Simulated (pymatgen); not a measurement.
# X-ray and neutron powder patterns of SrZn₅

SrZn₅ in the hexagonal space group P6/mmm, a = 5.486 Å and c = 4.199 Å (computed by DFT). Both patterns were computed from this one structure by kinematic theory, for Co Kα radiation (1.7903 Å) and neutrons of 2.52 Å (nuclear scattering alone). The axis d doesn’t depend on the wavelength, so lines of the same planes stand at the same place.

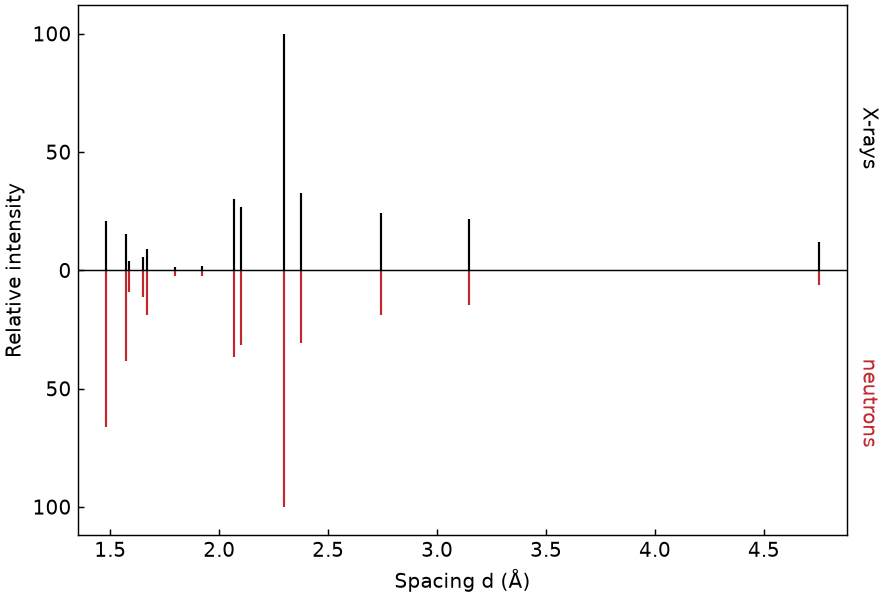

(111), at d = 2.296 Å, is the strongest line with both in the range shown. (301) goes from 21 % with X-rays to 66 % with neutrons. X-rays scatter from electrons, so Sr with 38 of them outweighs Zn with 30, and the atoms' scattering falls off towards small d. Neutrons scatter from nuclei, without such a fall-off, and with scattering lengths that have nothing to do with the number of electrons: 7.0 fm for Sr and 5.7 fm for Zn. The X-ray pattern was computed with a B factor of 0.9 Å², the neutron pattern with the atoms at rest. Both patterns are scaled to their strongest line in the range shown; lines under about 1 % are missing. The run says nothing on whether this crystal structure is the stable one.

What the underlying runs cost (pymatgen, SrZn5), all on 1 thread of Intel Xeon 6975P-C (Granite Rapids), shared host:

| run | wall time |
| --- | --- |
| X-ray powder pattern | 2.8 s |
| neutron powder pattern | 2.1 s |
